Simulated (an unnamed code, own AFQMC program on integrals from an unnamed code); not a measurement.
**CH2N (doublet): quantum Monte Carlo beside coupled cluster at distance H1–H2 along a hydrogen transfer = 1.013 Å, cc-pVTZ**

Aim: compute CH2N (doublet) with auxiliary-field quantum Monte Carlo on the same integrals as coupled cluster, and set the energies side by side.

The runs use the unnamed code, Gaussian basis, and an in-house AFQMC program on its integrals; all values are calculated; cc-pVTZ, frozen cores.

Plan: PBE (unrestricted); r2SCAN (unrestricted); PBE0 (unrestricted); CCSD(T) on UHF; B3LYP (unrestricted); wB97M-V (unrestricted); B2PLYP (unrestricted); CCSDT(Q) on UHF; Phaseless AFQMC, CISD trial on UHF.

### 1 The geometry

The geometry derives from fragments relaxed apart (PBE0/def2-TZVP) and kept rigid, so it is no stationary point. A hydrogen atom is moved between rigid fragments.

4 atoms, charge 0, spin multiplicity 2.

Atoms are counted from 1 here; the program's logs count them from 0.

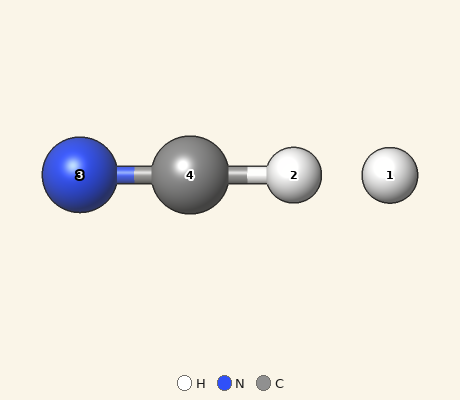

The geometry (hydrogen white, nitrogen blue, carbon grey); atoms are numbered from 1 in the order of the file.

Coordinates:

```xyz
4
charge 0, multiplicity 2
H     0.00000    0.00000   -1.59477
H     0.00000    0.00000   -0.58177
N     0.00000    0.00000    1.66831
C     0.00000    0.00000    0.50823
```

### 2 PBE (unrestricted)

File in.yaml:

```yaml
crystal:
  periodic: [false, false, false]
  atoms:
    - {symbol: H, position_ang: [0.000000, 0.000000, -1.594771]}
    - {symbol: H, position_ang: [0.000000, 0.000000, -0.581771]}
    - {symbol: N, position_ang: [0.000000, 0.000000, 1.668313]}
    - {symbol: C, position_ang: [0.000000, 0.000000, 0.508229]}
basis:
  gaussian: {orbitals: cc-pVTZ}
magnetization: {spin_polarized: true, initial_magnetization: 1}
hamiltonian: {xc: {name: PBE}}
output: {orbitals: {seedname: orbitals}}
```

Launch:

```bash
> dft run in.yaml --threads 1 --pin off --events-out ev --progress --plain --max-ram 5632MiB --backend cpu
```

Log:

```text
Functional definition: PBE
  name "PBE"
  cite "Perdew, Burke & Ernzerhof, Phys. Rev. Lett. 77, 3865 (1996) doi:10.1103/PhysRevLett.77.3865"
  parent pbe
  parameter kappa = 0.804
  parameter beta = 0.06672455060314922
  exchange = pbe_x(kappa = kappa, mu = beta*pi^2/3)
  correlation = pbe_c(beta = beta)
459 factors; their error is unknown
mean field evaluation 1: about -2548.6668 eV, gradient 3.2e1 eV
mean field evaluation 2: about -2517.1330 eV, gradient 7.7e1 eV
mean field evaluation 4: about -2552.7872 eV, gradient 5.9e0 eV
mean field evaluation 8: about -2553.0318 eV, gradient 1.1e-1 eV
mean field evaluation 16: about -2553.0240 eV, gradient 2.4e-5 eV
mean field -2553.02403282 eV, -93.8219027042 hartree, gradient 2.5e-5 eV, S^2 0.753036; 0 other end points of the search recorded, 0 dependent functions left out
reference -2553.02405883 eV, -93.8219036600 hartree; 8, 7 occupied and 80, 81 virtual orbitals, 459 factors
Total energy: -2553.02405883 eV, -93.8219036600 hartree
```

It took 0.85 s on 1 thread of AMD EPYC 7R13 (Zen 3), shared host; peak memory 1.8 GiB.

From the report: ⟨S²⟩ of the determinant 0.753 (pure doublet: 0.75).

### 3 r2SCAN (unrestricted)

Changes to in.yaml since step 2:

```diff
@@ -10,3 +10,2 @@
 magnetization: {spin_polarized: true, initial_magnetization: 1}
-hamiltonian: {xc: {name: PBE}}
-output: {orbitals: {seedname: orbitals}}
+hamiltonian: {xc: {name: r2SCAN}}
```

The command is unchanged.

Log:

```text
Functional definition: r2SCAN
  name "r2SCAN"
  cite "Furness, Kaplan, Ning, Perdew & Sun, J. Phys. Chem. Lett. 11, 8208 (2020) doi:10.1021/acs.jpclett.0c02405"
  cite "Furness, Kaplan, Ning, Perdew & Sun, J. Phys. Chem. Lett. 11, 9248 (2020) doi:10.1021/acs.jpclett.0c03077"
  parent r2scan
  parameter k0 = 0.174
  parameter k1 = 0.065
  parameter a1 = 4.9479
  exchange = r2scan_x(k0 = k0, k1 = k1, a1 = a1)
  correlation = r2scan_c
459 factors; their error is unknown
mean field evaluation 1: about -2551.0027 eV, gradient 2.9e1 eV
mean field evaluation 2: about -2528.6304 eV, gradient 6.9e1 eV
mean field evaluation 4: about -2554.5664 eV, gradient 4.1e0 eV
mean field evaluation 8: about -2554.6817 eV, gradient 9.4e-2 eV
mean field evaluation 16: about -2554.6741 eV, gradient 1.0e-4 eV
mean field -2554.67407235 eV, -93.8825405385 hartree, gradient 1.5e-5 eV, S^2 0.756201; 0 other end points of the search recorded, 0 dependent functions left out
reference -2554.67408084 eV, -93.8825408505 hartree; 8, 7 occupied and 80, 81 virtual orbitals, 459 factors
Total energy: -2554.67408084 eV, -93.8825408505 hartree
```

Run time: 1.6 s. Hardware: 1 thread of AMD EPYC 7R13 (Zen 3), shared host; peak memory 1.8 GiB.

From the report: ⟨S²⟩ of the determinant 0.756 (pure doublet: 0.75).

### 4 PBE0 (unrestricted)

Changes to in.yaml since step 3:

```diff
@@ -10,2 +10,3 @@
 magnetization: {spin_polarized: true, initial_magnetization: 1}
-hamiltonian: {xc: {name: r2SCAN}}
+hamiltonian: {xc: {name: PBE0}}
+output: {orbitals: {seedname: orbitals}}
```

The command is unchanged.

Log:

```text
Functional definition: PBE0
  name "PBE0"
  cite "Adamo & Barone, J. Chem. Phys. 110, 6158 (1999) doi:10.1063/1.478522"
  cite "Perdew, Burke & Ernzerhof, Phys. Rev. Lett. 77, 3865 (1996) doi:10.1103/PhysRevLett.77.3865"
  parent pbe
  parameter a = 0.25
  parameter kappa = 0.804
  parameter beta = 0.06672455060314922
  exchange = (1 - a)*pbe_x(kappa = kappa, mu = beta*pi^2/3) + a*exact_x
  correlation = pbe_c(beta = beta)
471 factors; their error is unknown
mean field evaluation 1: about -2549.8592 eV, gradient 2.7e1 eV
mean field evaluation 2: about -2541.3821 eV, gradient 4.9e1 eV
mean field evaluation 4: about -2552.9026 eV, gradient 2.3e0 eV
mean field evaluation 8: about -2552.9336 eV, gradient 6.8e-2 eV
mean field evaluation 16: about -2552.9340 eV, gradient 9.2e-6 eV
mean field -2552.93398147 eV, -93.8185933781 hartree, gradient 9.2e-6 eV, S^2 0.755278; 0 other end points of the search recorded, 0 dependent functions left out
reference -2552.93400154 eV, -93.8185941159 hartree; 8, 7 occupied and 80, 81 virtual orbitals, 471 factors
Total energy: -2552.93400154 eV, -93.8185941159 hartree
```

Run time: 0.91 s. Hardware: 1 thread of AMD EPYC 7R13 (Zen 3), shared host; peak memory 1.8 GiB.

From the report: ⟨S²⟩ of the determinant 0.755 (pure doublet: 0.75).

### 5 CCSD(T) on UHF

Changes to in.yaml since step 4:

```diff
@@ -10,3 +10,2 @@
 magnetization: {spin_polarized: true, initial_magnetization: 1}
-hamiltonian: {xc: {name: PBE0}}
-output: {orbitals: {seedname: orbitals}}
+correlation: {method: ccsd_t, electrons: outside_noble_gas, hamiltonian_folder: ham}
```

Launch:

```bash
> dft run in.yaml --threads 1 --pin off --events-out ev --progress --plain --max-ram 16896MiB --backend cuda --devices 0, --max-vram 18GiB
```

Log, cut to the lines that bear on the results:

```text
Functional definition: HF
  name "HF"
  cite "Fock, Z. Phys. 61, 126 (1930) doi:10.1007/BF01340294"
  parent pbe
[...]
507 factors; integrals over basis functions are off by at most 1.3e-3 eV
[...]
mean field -2540.70053574 eV, -93.3690225397 hartree, gradient 1.8e-6 eV, S^2 0.869091; 3 other end points of the search recorded, 0 dependent functions left out
2 core orbitals not correlated: weight in the atoms' cores, before any rotation towards them, 1.000 or more for the frozen orbitals, at most 0.000 for the correlated occupied ones
reference -2540.70053574 eV, -93.3690225397 hartree; 6, 5 occupied and 80, 81 virtual orbitals, 507 factors
second order -9.37270513 eV of doubles, -0.00000000 eV of singles
cycle   1  -9.20368224 eV  change    1.7e-1 eV  update   9.8e-2
[...]
cycle  12  -9.77381756 eV  change    6.9e-6 eV  update   1.0e-5
perturbative correction -0.50945967 eV, -0.0187222975 hartree
Total energy: -2550.98381297 eV, -93.7469260076 hartree
```

Wall time 3.8 s (1 × NVIDIA H100 80GB HBM3 with 1 thread of AMD EPYC 7R13 (Zen 3), shared host); peak host memory 1.8 GiB.

From the report: ⟨S²⟩ of the determinant 0.869 (pure doublet: 0.75); correlation -10.2833 eV; T1 0.038; largest double amplitude 0.09.

This run also writes the integrals to the folder ham.

### 6 B3LYP (unrestricted)

Changes to in.yaml since step 5:

```diff
@@ -10,2 +10,2 @@
 magnetization: {spin_polarized: true, initial_magnetization: 1}
-correlation: {method: ccsd_t, electrons: outside_noble_gas, hamiltonian_folder: ham}
+hamiltonian: {xc: {name: B3LYP}}
```

Launch:

```bash
> dft run in.yaml --threads 1 --pin off --events-out ev --progress --plain --max-ram 5632MiB --backend cpu
```

Log, cut to the lines that bear on the results:

```text
Functional definition: B3LYP
  name "B3LYP"
  cite "Stephens, Devlin, Chabalowski & Frisch, J. Phys. Chem. 98, 11623 (1994) doi:10.1021/j100096a001"
  cite "Becke, Phys. Rev. A 38, 3098 (1988) doi:10.1103/PhysRevA.38.3098"
  cite "Lee, Yang & Parr, Phys. Rev. B 37, 785 (1988) doi:10.1103/PhysRevB.37.785"
  cite "Vosko, Wilk & Nusair, Can. J. Phys. 58, 1200 (1980) doi:10.1139/p80-159"
[...]
459 factors; their error is unknown
[...]
mean field -2556.25323874 eV, -93.9405738330 hartree, gradient 6.6e-5 eV, S^2 0.754256; 0 other end points of the search recorded, 0 dependent functions left out
reference -2556.25341604 eV, -93.9405803486 hartree; 8, 7 occupied and 80, 81 virtual orbitals, 459 factors
Total energy: -2556.25341604 eV, -93.9405803486 hartree
```

Wall time 0.91 s (1 thread of AMD EPYC 7R13 (Zen 3), shared host); peak memory 1.8 GiB.

From the report: ⟨S²⟩ of the determinant 0.754 (pure doublet: 0.75).

### 7 wB97M-V (unrestricted)

Changes to in.yaml since step 6:

```diff
@@ -10,2 +10,3 @@
 magnetization: {spin_polarized: true, initial_magnetization: 1}
-hamiltonian: {xc: {name: B3LYP}}
+hamiltonian: {xc: {name: wB97M-V}}
+output: {orbitals: {seedname: orbitals}}
```

The command is unchanged.

Log, cut to the lines that bear on the results:

```text
Functional definition: wB97M-V
  name "wB97M-V"
  cite "Mardirossian & Head-Gordon, J. Chem. Phys. 144, 214110 (2016) doi:10.1063/1.4952647"
  cite "Becke, J. Chem. Phys. 107, 8554 (1997) doi:10.1063/1.475007"
  cite "Vydrov & Van Voorhis, J. Chem. Phys. 133, 244103 (2010) doi:10.1063/1.3521275"
  # Of w^i u^j: cxij and so on, Table III.
[...]
  gx(w, u) = 1 - cx + cx01*u + cx10*w
  gss(w, u) = css00 + css04*u^4 + css10*w + css20*w^2 + css43*w^4*u^3
  gos(w, u) = cos00 + cos10*w + (cos20 + cos21*u)*w^2 + (cos60 + cos61*u)*w^6
[...]
      + integral(e_c_pw_mod_opposite_spin*gos(b97_w_opposite, b97_u_opposite)) + vv10(b, c)
459 factors; their error is unknown
108 factors; integrals over basis functions are off by at most 5.2e-5 eV
[...]
mean field -2554.97918342 eV, -93.8937531637 hartree, gradient 8.9e-5 eV, S^2 0.753216; 0 other end points of the search recorded, 0 dependent functions left out
reference -2554.97921183 eV, -93.8937542076 hartree; 8, 7 occupied and 80, 81 virtual orbitals, 459 factors
Total energy: -2554.97921183 eV, -93.8937542076 hartree
```

Wall time 2.9 s (1 thread of AMD EPYC 7R13 (Zen 3), shared host); peak memory 1.8 GiB.

From the report: ⟨S²⟩ of the determinant 0.753 (pure doublet: 0.75).

### 8 B2PLYP (unrestricted)

Changes to in.yaml since step 7:

```diff
@@ -10,3 +10,3 @@
 magnetization: {spin_polarized: true, initial_magnetization: 1}
-hamiltonian: {xc: {name: wB97M-V}}
-output: {orbitals: {seedname: orbitals}}
+hamiltonian: {xc: {name: B2PLYP}}
+correlation: {electrons: outside_noble_gas}
```

The command is unchanged.

Log, cut to the lines that bear on the results:

```text
Functional definition: B2PLYP
  name "B2PLYP"
  cite "Grimme, J. Chem. Phys. 124, 034108 (2006) doi:10.1063/1.2148954"
  cite "Becke, Phys. Rev. A 38, 3098 (1988) doi:10.1103/PhysRevA.38.3098"
  cite "Lee, Yang & Parr, Phys. Rev. B 37, 785 (1988) doi:10.1103/PhysRevB.37.785"
[...]
507 factors; integrals over basis functions are off by at most 1.3e-3 eV
[...]
mean field -2550.88306442 eV, -93.7432235669 hartree, gradient 9.9e-6 eV, S^2 0.760595; 0 other end points of the search recorded, 0 dependent functions left out
2 core orbitals not correlated: weight in the atoms' cores, before any rotation towards them, 1.000 or more for the frozen orbitals, at most 0.000 for the correlated occupied ones
reference -2550.88317888 eV, -93.7432277733 hartree; 6, 5 occupied and 80, 81 virtual orbitals, 507 factors
second order -12.11325831 eV of doubles, -0.00000000 eV of singles
Total energy: -2554.15375863 eV, -93.8634193620 hartree
```

Wall time 1.2 s (1 thread of AMD EPYC 7R13 (Zen 3), shared host); peak memory 1.8 GiB.

From the report: ⟨S²⟩ of the determinant 0.761 (pure doublet: 0.75).

### 9 CCSDT(Q) on UHF

Changes to in.yaml since step 8:

```diff
@@ -10,3 +10,2 @@
 magnetization: {spin_polarized: true, initial_magnetization: 1}
-hamiltonian: {xc: {name: B2PLYP}}
-correlation: {electrons: outside_noble_gas}
+correlation: {method: ccsdt_q, electrons: outside_noble_gas}
```

Launch:

```bash
> dft run in.yaml --threads 1 --pin off --events-out ev --progress --plain --max-ram 16896MiB --backend cuda --devices 0, --max-vram 18GiB
```

Log, cut to the lines that bear on the results:

```text
Functional definition: HF
  name "HF"
  cite "Fock, Z. Phys. 61, 126 (1930) doi:10.1007/BF01340294"
  parent pbe
[...]
1032 factors; integrals over basis functions are off by at most 2.1e-7 eV
[...]
mean field -2540.70055285 eV, -93.3690231684 hartree, gradient 1.5e-6 eV, S^2 0.869093; 3 other end points of the search recorded, 0 dependent functions left out
2 core orbitals not correlated: weight in the atoms' cores, before any rotation towards them, 1.000 or more for the frozen orbitals, at most 0.000 for the correlated occupied ones
reference -2540.70055285 eV, -93.3690231684 hartree; 6, 5 occupied and 80, 81 virtual orbitals, 1032 factors
second order -9.37272173 eV of doubles, -0.00000000 eV of singles
cycle   1  -9.20367134 eV  change    1.7e-1 eV  update   1.1e-1
[...]
cycle  21  -10.29069972 eV  change    6.9e-7 eV  update   2.7e-7
perturbative correction -0.04704914 eV, -0.0017290238 hartree
Total energy: -2551.03830170 eV, -93.7489284315 hartree
```

Wall time 27 s (1 × NVIDIA H100 80GB HBM3 with 1 thread of AMD EPYC 7R13 (Zen 3), shared host); peak host memory 1.8 GiB.

From the report: ⟨S²⟩ of the determinant 0.869 (pure doublet: 0.75); correlation -10.3377 eV; T1 0.040; largest double amplitude 0.10.

### 10 Phaseless AFQMC, CISD trial on UHF

It reads the integrals that the CCSD(T) run on this determinant wrote.

Launch:

```bash
> afqmc ham --method phaseless --trial cisd --walkers 1600 --populations 20 --least-time 60 --time-step 0.005 --steps-per-block 50 --equilibration-blocks 28 --max-blocks 4000 --target-error 0.0002 --factor-cut 1e-05 --start spin_pure --seed 8022 --release-times 0.24,0.51,0.99,1.62,2.4 --release-step 0.03 --release-every 3 --taylor-order 6
```

Log:

```text
orbitals 86  electrons 6 5  factors 507 of 507
reference energy -93.36902254 Eh
CCSD correlation -0.35918163 Eh in 13 cycles, weight of the determinant in the CISD state 0.8513
energy of the start -93.717455 Eh
 block  time / (1/Eh)  mean weight  energy / Eh
     1     0.250  1.0001  -93.723141
     2     0.500  0.9999  -93.732827
     3     0.750  1.0005  -93.738133
     4     1.000  1.0004  -93.742442
     5     1.250  1.0003  -93.742980
     6     1.500  0.9997  -93.745307
     7     1.750  1.0008  -93.743508
     8     2.000  0.9999  -93.746905
     9     2.250  1.0000  -93.746570
    10     2.500  1.0002  -93.746557
    15     3.750  0.9992  -93.748906
    22     5.500  1.0008  -93.752448
    29     7.250  1.0005  -93.752214
    36     9.000  1.0003  -93.749887
    43    10.750  0.9992  -93.745873
    50    12.500  0.9996  -93.746809
    57    14.250  1.0000  -93.749139
    64    16.000  0.9996  -93.749210
    71    17.750  0.9996  -93.751581
    78    19.500  0.9997  -93.747323
    85    21.250  1.0001  -93.748732
    92    23.000  1.0012  -93.748373
    99    24.750  0.9999  -93.748818
   106    26.500  0.9998  -93.744459
   113    28.250  1.0002  -93.745783
   120    30.000  0.9992  -93.749634
   127    31.750  0.9998  -93.748044
   134    33.500  1.0001  -93.747188
   141    35.250  0.9998  -93.747063
   148    37.000  1.0000  -93.748521
   155    38.750  1.0001  -93.750574
   162    40.500  1.0000  -93.747476
   169    42.250  1.0001  -93.749072
   176    44.000  1.0003  -93.750095
   183    45.750  0.9997  -93.745591
   190    47.500  1.0002  -93.749193
   197    49.250  0.9999  -93.746668
   204    51.000  1.0003  -93.750105
   211    52.750  1.0002  -93.750008
   218    54.500  1.0002  -93.748086
   225    56.250  1.0000  -93.746687
   232    58.000  1.0001  -93.747263
   239    59.750  0.9996  -93.748258
   246    61.500  0.9994  -93.747709
   253    63.250  1.0012  -93.747528
   260    65.000  0.9996  -93.746445
   267    66.750  1.0002  -93.746796
   274    68.500  0.9998  -93.745755
error from the spread of 20 populations
released: time / (1/Eh)  energy / Eh  error  mean overlap
  0.24  -93.748675  0.000224  0.9955
  0.51  -93.748870  0.000201  0.9894
  0.99  -93.748941  0.000246  0.9839
  1.62  -93.749141  0.000214  0.9754
  2.40  -93.749064  0.000389  0.9650
energy -93.748365 +/- 0.000275 Eh
```

Energy -2551.0230 ± 0.0075 eV. Caveats: constraint bias not in the error.

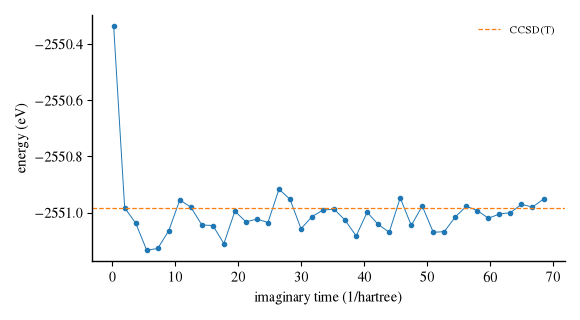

Block energies along the walk.

### 11 AFQMC on the ladder

On the UHF determinant, counted from CCSDT(Q) (a yardstick, not exact):

| level | energy (eV) | from CCSDT(Q) (kcal/mol) | statistical error (kcal/mol) |
| --- | --- | --- | --- |
| HF | -2540.7005 | +238.39 |  |
| MP2 | -2550.0732 | +22.25 |  |
| CCSD | -2550.4744 | +13.00 |  |
| CCSD(T) | -2550.9838 | +1.26 |  |
| CCSDT | -2550.9912 | +1.09 |  |
| CCSDT(Q) | -2551.0383 | 0.00 |  |
| Phaseless AFQMC, CISD trial, step 0.005, 1600 walkers | -2551.0230 | +0.35 | 0.17 |

The functionals' totals stand on their own zeros and serve differences with other points: PBE -2553.024 eV; r2SCAN -2554.674 eV; PBE0 -2552.934 eV; B3LYP -2556.253 eV; wB97M-V -2554.979 eV; B2PLYP -2554.154 eV.

### 12 What came out

```
                                        quantity                  value
                    CCSD(T) on UHF from CCSDT(Q)         +1.26 kcal/mol
Phaseless AFQMC, CISD trial on UHF from CCSDT(Q)  +0.35 ± 0.17 kcal/mol
```

**Reading.** On UHF the phaseless walk with the CISD trial lies +0.35 kcal/mol from CCSDT(Q), within three error bars. Error bars are statistical and leave out the constraint, the time step and what remains of the start.
